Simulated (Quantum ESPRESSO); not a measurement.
# Counting the atoms in a cell of BaZnAsF

BaZnAsF in the tetragonal space group P4/nmm, a = 4.196 Å and c = 9.455 Å. This is the relaxed structure, by PBEsol in Quantum ESPRESSO.

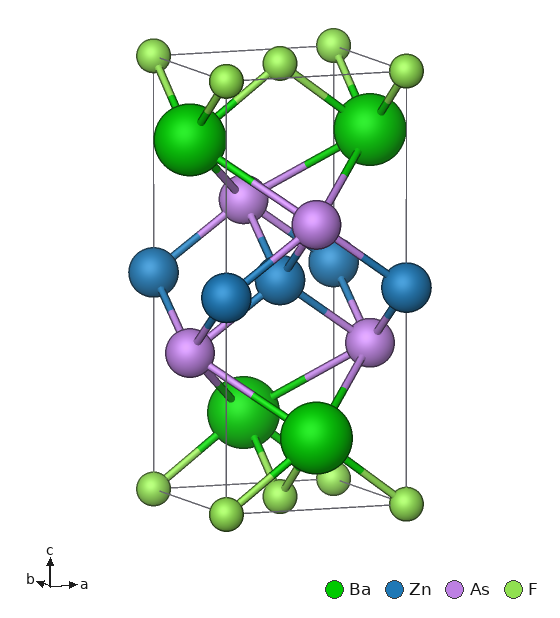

The picture shows more atoms than one cell owns: a corner is shared by eight cells, an edge by four and a face by two. That gives:

```
element        place  drawn  share of each  atoms
     Ba    on a face      4            1/2      2
     Zn   on an edge      4            1/4      1
     Zn       inside      1              1      1
     As    on a face      4            1/2      2
      F  at a corner      8            1/8      1
      F    on a face      2            1/2      1
```

So the cell holds 2 Ba, 2 Zn, 2 As and 2 F, which is two formula units of BaZnAsF.

Its volume is 166.50 Å³ and the atoms in it weigh 593.25 u, so the density is 593.25 × 1.6605 / 166.50 = 5.92 g/cm³.

The run (Quantum ESPRESSO's pw.x, cell relaxation, PBEsol, BaZnAsF, 8 atoms, k-mesh 8×8×4, cutoff 1142.9 eV) took 10 min on 8 MPI ranks of Arm Neoverse V2, shared host.

[This study's Quantum ESPRESSO runs used version 7.5.]
